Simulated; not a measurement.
# NiPt: magnetic order against temperature

NiPt (space group P4/mmm, No. 123), with a = 2.710 Å and c = 3.578 Å. Classical Heisenberg spins (800 of them), simulated by Monte Carlo with exchange couplings computed with LDA.

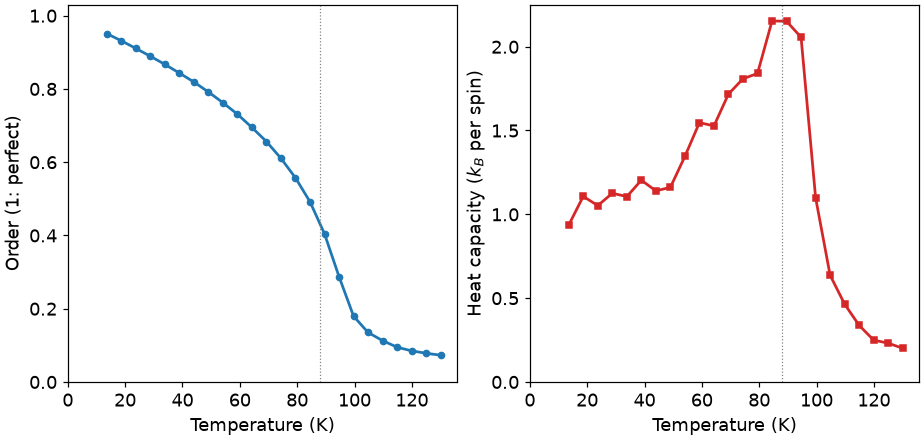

The heat capacity peaks near 88 K, where the ferromagnetic order breaks down. Mean-field theory with the same couplings puts the transition at 112 K, about 30 % higher, because it leaves out the fluctuations of neighbouring spins. Couplings and temperature belong to the order that was computed; the real material may order differently. Above the peak a little order remains because the simulated piece of crystal is finite, and the scatter of the points is statistical. Towards low temperature the heat capacity tends to one k_B per spin, not to zero: the spins are classical vectors.

The run says nothing on whether this crystal structure is the stable one.

Measured cost: 56 min on 2 threads of Arm Neoverse N1, shared host (SCF, exchange couplings and bands, from a saved state, LDA, spin-polarised, NiPt, 2 atoms, k-mesh 14×14×10, cutoff 420 eV). The earlier runs whose files it reads are not counted.
